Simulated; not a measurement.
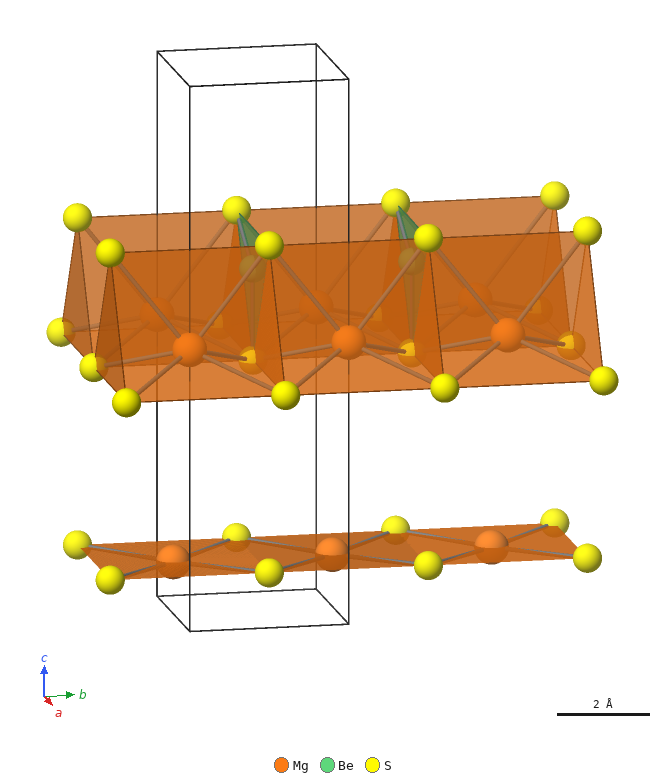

**Figure 1.** The structure as given in the input (polyhedral view of the cell of the calculation, repeated 1 × 2 × 1, seen slightly off an axis; polyhedra are completed across the faces of the cell). An atom can appear more than once, as a periodic image.

## Mg₂BeS₃: single-point calculation

System: Mg₂BeS₃ (Pmm2, 6 atoms in the cell).
Method: DFT, PBE, plane waves, PAW, no spin polarisation.

The structure was made by a generator, so it may or may not be a known phase.

Log
```
Engine: dft, aarch64-unknown-linux-gnu
Pseudopotentials: kind: paw
Pseudopotential: Mg, paw, valence charge 10, recommended cutoff 420 eV (normal), Mg.paw
Pseudopotential: Be, paw, valence charge 2, recommended cutoff 420 eV (normal), Be.paw
Pseudopotential: S, paw, valence charge 6, recommended cutoff 420 eV (normal), S.paw
Functional definition: PBE
  parameter kappa = 0.804
  parameter beta = 0.06672455060314922
  exchange = pbe_x(kappa = kappa, mu = beta*pi^2/3)
  correlation = pbe_c(beta = beta)
Crystal: 6 atoms, lattice volume = 153.085 Å³
Basis set: ecut = 420 eV, 2981 PW (Γ), exchange–correlation on 48×48×180 points (8 copies of the dense FFT grid, shifted against one another)
Bands: 26, of which v1, the nominal top of the filled ones, is band 20 counted from 1 (19 counted from 0)
Symmetry: 4 space group operations
Space group: Pmm2 (ITA 25), of the structure as read, at distance tolerance 5.3e-5 Å
k-points: 108 of 400 (time reversal used)
Non-local potential: Mg, projectors of the file, l = 0: 3, l = 1: 2, l = 2: 1
Non-local potential: Be, projectors of the file, l = 0: 2, l = 1: 2, l = 2: 1
Non-local potential: S, projectors of the file, l = 0: 2, l = 1: 2, l = 2: 2
PAW form: soft (Blöchl's): semilocal exchange-correlation on the pseudo side does not see the compensation charge
PAW one-centre angular grid: Mg, 110 points (default); XC on 64 Gauss nodes
PAW one-centre angular grid: Be, 110 points (default); XC on 64 Gauss nodes
PAW one-centre angular grid: S, 110 points (default); XC on 64 Gauss nodes
Initial density: superposition of atomic densities (neutral atoms: chi_scale 0, normalization atom), corrected by the library's trained network
Initial wavefunctions: pseudopotential atomic-orbital guess
Functional: x = pbe(κ = 0.804, μ = 0.2195149727645171), c = pbe(β = 0.06672455060314922)
SCF iter   1: F=—  HF=-6652.267530 eV  |F-HF|=—  |Δ(HF+E_count)|=         —  Δρ=3.18e-3  dr2=5.05e-2  ethr=1.77e-3  ⟨swp⟩=9.0  Hψ=15789  notcnv=0
preconditioner: auto → Resta (q_TF=auto, 2.181 Å⁻¹)  ε∞=3.4  [insulator: Δε(μ)=0.363 eV  Ē_g=9.474 eV  n_scr=28 (ndim 8)  ℏωp=14.7 eV  f_vac=0.228  ε∞_Penn≈3.4]
SCF iter   2: F=—  HF=-6652.255999 eV  |F-HF|=—  |Δ(HF+E_count)|=   1.15e-2  Δρ=1.40e-3  dr2=8.83e-3  ethr=1.26e-4  ⟨swp⟩=2.6  Hψ=4677  notcnv=0  defer=160
SCF iter   3: F=—  HF=-6652.254437 eV  |F-HF|=—  |Δ(HF+E_count)|=   1.56e-3  Δρ=5.52e-4  dr2=1.45e-3  ethr=2.21e-5  ⟨swp⟩=2.2  Hψ=4032  notcnv=0  defer=160
SCF iter   4: F=—  HF=-6652.254381 eV  |F-HF|=—  |Δ(HF+E_count)|=   5.65e-5  Δρ=2.06e-4  dr2=1.66e-4  ethr=3.62e-6  ⟨swp⟩=2.5  Hψ=3927  notcnv=0  defer=160
SCF iter   5: F=—  HF=-6652.254444 eV  |F-HF|=—  |Δ(HF+E_count)|=   6.30e-5  Δρ=5.56e-5  dr2=9.68e-6  ethr=4.15e-7  ⟨swp⟩=3.0  Hψ=4480  notcnv=0  defer=160
SCF iter   6: F=—  HF=-6652.254910 eV  |F-HF|=—  |Δ(HF+E_count)|=   4.67e-4  Δρ=1.53e-5  dr2=1.12e-6  ethr=2.42e-8  ⟨swp⟩=3.1  Hψ=4832  notcnv=0  defer=160
SCF iter   7: F=—  HF=-6652.254911 eV  |F-HF|=—  |Δ(HF+E_count)|=   4.51e-7  Δρ=4.64e-6  dr2=1.27e-7  ethr=2.81e-9  ⟨swp⟩=3.3  Hψ=4652  notcnv=0  defer=160
SCF iter   8: F=-6652.254911 eV  HF=-6652.254911 eV  |F-HF|=1.15e-9  |Δ(HF+E_count)|=   2.41e-8  Δρ=1.41e-6  dr2=1.02e-8  ethr=2.50e-10  ⟨swp⟩=8.1  Hψ=10942  notcnv=0
SCF 1 converged in 8 iterations: F = -6652.254911 eV  dr2 = 1.02e-8
  greatest PAW one-centre occupation: 1.000 electrons in one spin orbital (limit 2), on the Mg atom at site 1 (counted from 0), in its partial waves of l = 0
```

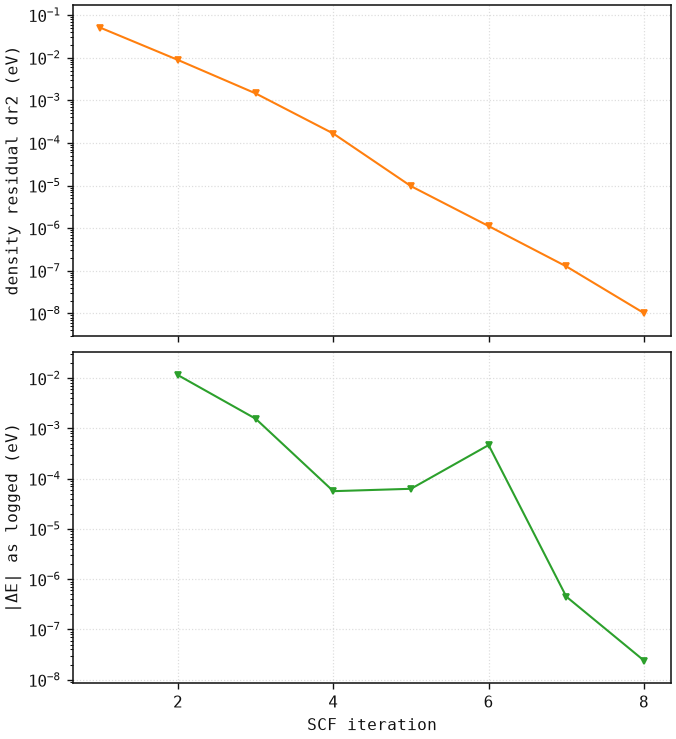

**Figure 2.** Convergence of the self-consistent field: density residual dr2 and size of the energy change against the SCF iteration. The residual falls at every step.

```
SCF converged after 8 iterations
Free energy (F): -6652.254911 eV
Harris-Foulkes:  -6652.254911 eV  (|F-HF|=1.15e-9)
Internal energy: -6652.254911 eV  (E = F + TS)
E sigma→0 (E₀):  -6652.254911 eV
Fermi energy:    2.577820 eV
--- Per-component energies (eV) ---
  E_band       = -832.372623
  E_kinetic    = 494.486303
  E_local      = -5077.781757  (includes V_loc(G=0)·N_el)
  E_nonlocal   = 280.483452
  E_hartree    = 1951.806199
  E_xc         = -370.068577
  E_vxc        = -359.019685  (∫ρ·V_xc dr)
  E_paw        = -2446.272417  (= ΣΔE_a)
  E_vpaw       = -74.153630  (= ΣTr[D̂ρ^β])
  E_aug_tail   = -0.000002  (compensation charges beyond the density's cutoff)
  E_ewald      = -1484.908113
  E_smearing   = -0.000000  (= −TS)
  E_closure    = 0.000000  (closes the sum)
  Σ components = -6652.254911   (vs F -6652.254911, Δ=0.00e0)
--- Forces (eV/Å), atoms counted from 1 ---
  atom   1  Mg     0.00000000    -0.00000000    -0.00002462
  atom   2  Mg     0.00000000    -0.00000000    -0.00054600
  atom   3  Be     0.00000000     0.00000000     0.00144352
  atom   4  S      0.00000000     0.00000000     0.00022340
  atom   5  S      0.00000000     0.00000000     0.00012231
  atom   6  S      0.00000000    -0.00000000    -0.00124898
  max |Σ_I F_I| component: 3.04e-5 eV/Å
--- Stress (GPa, compression-positive) ---
        0.001407       0.000000      -0.000000
        0.000000      -0.000875       0.000000
       -0.000000       0.000000       0.008520
  P = ⅓ Tr σ = 0.0030 GPa (0.030 kbar)
--- Band table (eV; the first three rows and the last of 108) ---
  k-point 0: bands = ["-73.8070", "-72.5392", "-40.5783", "-40.5664", "-40.5349", "-39.3815", "-39.2486", "-39.2475", "-11.1947", "-10.0243", "-9.0460", "-2.4473", "-0.8305", "0.1717", "0.5008", "0.9554", "1.1000", "1.5819", "2.0772", "2.1293", "4.4037", "5.5319", "5.6745", "7.4934", "7.5993", "8.1120"]
  k-point 1: bands = ["-73.8070", "-72.5392", "-40.5783", "-40.5664", "-40.5349", "-39.3815", "-39.2486", "-39.2475", "-11.1947", "-10.0243", "-9.0459", "-2.4495", "-0.8305", "0.1717", "0.5670", "0.9554", "1.0184", "1.5818", "2.0773", "2.1294", "4.4478", "5.5192", "5.6739", "7.4720", "7.5958", "8.1588"]
  k-point 2: bands = ["-73.8070", "-72.5392", "-40.5783", "-40.5664", "-40.5349", "-39.3815", "-39.2486", "-39.2475", "-11.1947", "-10.0244", "-9.0458", "-2.4517", "-0.8305", "0.1718", "0.6720", "0.8984", "0.9554", "1.5817", "2.0774", "2.1294", "4.4929", "5.5052", "5.6734", "7.4519", "7.5927", "8.2092"]
  k-point 107: bands = ["-73.8066", "-72.5388", "-40.5774", "-40.5713", "-40.5394", "-39.3808", "-39.2536", "-39.2521", "-9.7951", "-9.4467", "-7.7886", "-2.4944", "-2.2085", "-2.1082", "-0.5567", "-0.4981", "-0.4783", "-0.3732", "0.7007", "2.5778", "3.0003", "4.0559", "5.0897", "8.1913", "8.5346", "8.6280"]
```

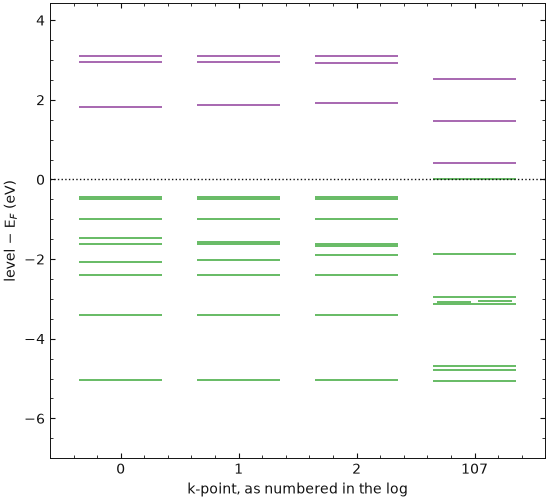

**Figure 3.** Kohn–Sham levels near the Fermi level (dotted) at the few k-points that the log prints; levels within 0.02 eV of each other stand side by side. Among these points the highest filled and lowest empty levels are 0.42 eV apart, which is the gap on the mesh.

This output came from the following input.

The input
```yaml
crystal:
  lattice:
    - [3.5344338865, 0.0, 0.0]
    - [0.0, 3.5479326221, 0.0]
    - [0.0, 0.0, 12.2077719745]
  atoms:
    - { symbol: Mg, position: [0.5, 0.0, 0.095373986] }
    - { symbol: Mg, position: [0.0, 0.0, 0.5169878958] }
    - { symbol: Be, position: [0.5, 0.5, 0.6265857208] }
    - { symbol: S, position: [0.0, 0.5, 0.100955335] }
    - { symbol: S, position: [0.0, 0.5, 0.701233615] }
    - { symbol: S, position: [0.5, 0.5, 0.4588634775] }
basis:
  ecutwfc: 420
kpoints:
  mp_grid: { grid: [10, 10, 4] }
hamiltonian:
  xc: pbe
scf:
  occupations: { method: tetrahedron_uncorrected }
output:
  forces: true
  eigenvalues: true
  stress: true
```

Command:
```bash
dft run input.yaml --threads 1 --pin off --max-ram 2560MiB --backend cpu --events-out ev --progress --plain --runs-dir out
```

Results in brief

| quantity | value |
| --- | --- |
| outcome | converged |
| space group (tolerance 0.01 Å) | Pmm2 (25) |
| electrons treated | 40 |
| free energy | −6652.2549 eV |
| Fermi energy | 2.578 eV |
| gap on the k-point mesh | 0.42 eV |
| pressure | 0.00 GPa |
| largest force (length of the vector) | 0.001 eV/Å |
| hardware | 1 thread of Arm Neoverse V1, 24 GiB of memory available, shared host |
| wall time | 35 s |
| peak memory | 0.56 GiB |

Remarks

Settings chosen away from the usual ones: scf.occupations.width removed; scf.occupations.method set to tetrahedron_uncorrected (from gaussian).
